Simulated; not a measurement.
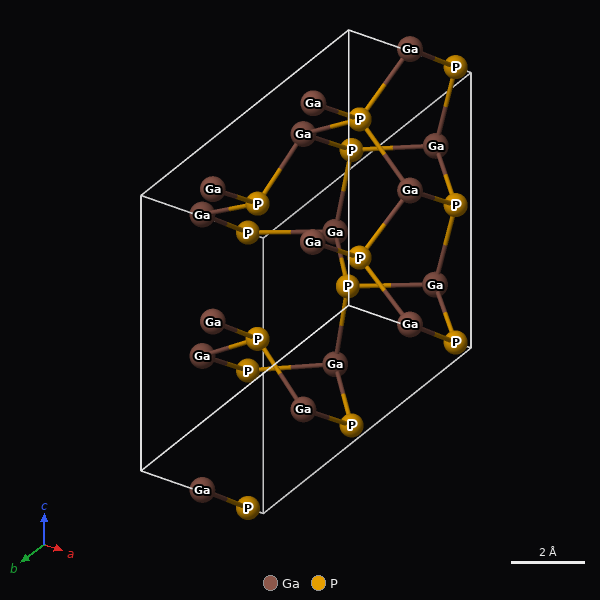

The crystal in a ball-and-stick representation, seen from a general direction. The parallelepiped is the supercell. The host is GaP, in a cell of 16 sites, and the cell carries a charge of -2.

**How does this supercell depart from the perfect host?**

A gallium vacancy. Around the empty site lie four P at about 2.2 to 2.3 Å.

Level of theory and settings: DFT PBE, scalar-relativistic, plane waves, PAW, a cutoff energy of 420 eV, 1×1×1 k-mesh, Gaussian smearing of 0.01 eV, collinear spins.

**Does a spin moment come with the defect?**

Yes, 1.0 μB in the cell.

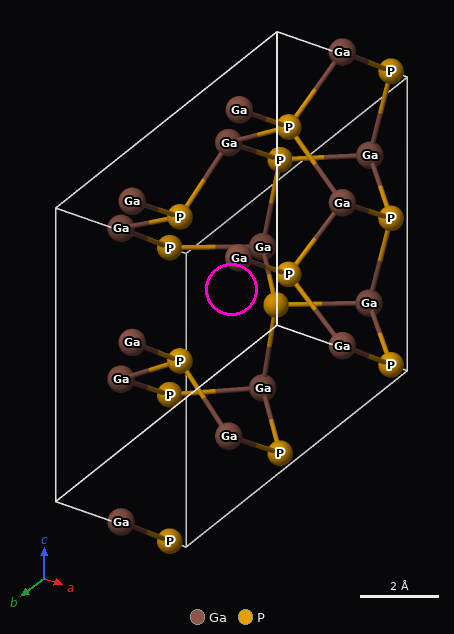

The same cell with a ring at the defect's site.

The atoms were relaxed in the host's cell with the program, DFT PBE, scalar-relativistic, plane waves, PAW.

Time and hardware: the PBE relaxation behind this (15 atoms in its input) took 5.6 s of wall time on 4 threads of Intel Xeon at 2.7 GHz, with a peak memory of 0.57 GiB. The machine was shared with other jobs. The program was a development build.
